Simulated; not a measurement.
# CuPbH₂SO₆: which moments are parallel?

Linarite (CuPbH₂SO₆) in the monoclinic space group P2₁/m. Collinear spins, PBEsol+U. Red arrows stand for moments up, blue ones for moments down; the arrows' direction in space is only a way to draw them. Other atoms are drawn small. Thin lines mark a cell that repeats in the calculation.

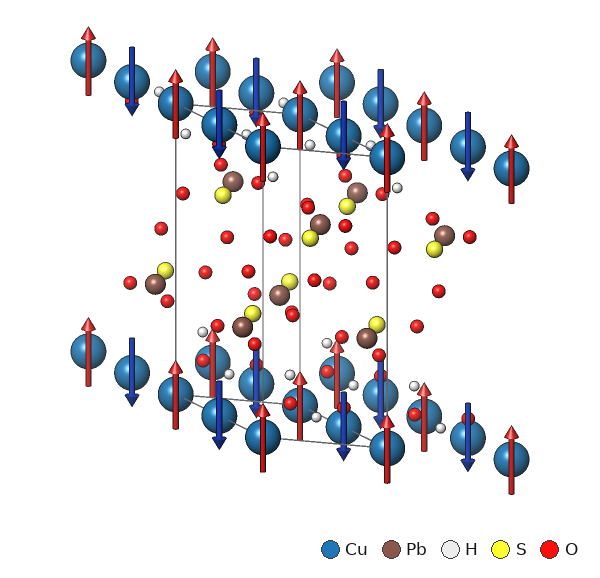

The Cu atoms carry 0.67 μB each, as the program attributes them to the atoms. Counted once each, as many moments point up as down, so the order is antiferromagnetic; the picture shows some atoms more than once. Seen from any one Cu atom, both Cu at 2.82 Å are antiparallel; both Cu at 4.68 Å are parallel; all four Cu at 5.47 Å are antiparallel. Whether this order is the lowest in energy takes runs of other orders to tell.

Run time: 8.6 s on 1 × NVIDIA GB200 (shared by up to 2 runs) with 32 threads of Arm Neoverse V2, shared host (SCF, PBEsol+U, spin-polarised, CuH2PbSO6, 22 atoms, k-mesh 6×6×4, cutoff 420 eV).
